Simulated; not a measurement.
**Single-point calculation, with input and output: C2H3FSi**

The run: single-point calculation of C2H3FSi. Method and program: RKS PBE-D4/def2-TZVPP.

The geometry comes from this level: PBE0-D4/def2-TZVP.

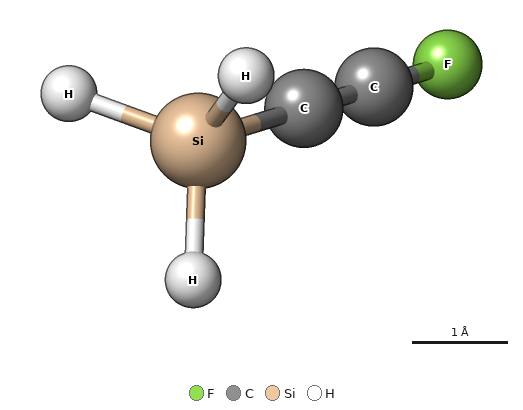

The structure as given in the input (ball-and-stick view, seen at a tilt).

Input file
```yaml
crystal:
  periodic: [false, false, false]
  atoms:
    - {symbol: F, position_ang: [1.808839, -2.288051, 1.303240]}
    - {symbol: C, position_ang: [1.091775, -1.380578, 0.786504]}
    - {symbol: C, position_ang: [0.410946, -0.518536, 0.295793]}
    - {symbol: Si, position_ang: [-0.617950, 0.781555, -0.445198]}
    - {symbol: H, position_ang: [-1.542985, 0.175809, -1.434051]}
    - {symbol: H, position_ang: [-1.402392, 1.456549, 0.617572]}
    - {symbol: H, position_ang: [0.251766, 1.773251, -1.123859]}
basis:
  gaussian: {orbitals: def2-TZVPP}
hamiltonian: {xc: pbe, dispersion: d4}
```

Hardware: 2 threads of Arm Neoverse V1, 23 GiB of memory available, shared host.

Command:
```bash
dft run in.yaml --threads 2 --pin off --events-out ev --progress --plain --max-ram 4352MiB
```

Log
```
Functional definition: PBE
  name "PBE"
  cite "Perdew, Burke & Ernzerhof, Phys. Rev. Lett. 77, 3865 (1996) doi:10.1103/PhysRevLett.77.3865"
  parent pbe
  parameter kappa = 0.804
  parameter beta = 0.06672455060314922
  exchange = pbe_x(kappa = kappa, mu = beta*pi^2/3)
  correlation = pbe_c(beta = beta)
981 factors; their error is unknown
mean field evaluation 1: about -12698.9247 eV, gradient 6.1e1 eV
mean field evaluation 2: about -12675.6656 eV, gradient 1.0e2 eV
mean field evaluation 4: about -12707.2214 eV, gradient 1.0e1 eV
mean field evaluation 8: about -12707.4906 eV, gradient 2.2e-1 eV
mean field evaluation 16: about -12707.4691 eV, gradient 7.3e-5 eV
mean field -12707.46907052 eV, -466.9908749097 hartree, gradient 7.3e-5 eV, S^2 0.000000; 0 other end points of the search recorded, 0 dependent functions left out
reference -12707.46910698 eV, -466.9908762498 hartree; 19, 19 occupied and 158, 158 virtual orbitals, 981 factors
Total energy: -12707.58177581 eV, -466.9950167526 hartree
```

Results in brief

```tsv
quantity	value
outcome	converged
total energy	−12707.5818 eV
mean-field energy	−12707.4691 eV
dispersion energy	−0.1127 eV
SCF solution under orbital rotations	stable
wall time	1.4 s (CPU time 2.6 s)
peak memory	0.17 GiB
```
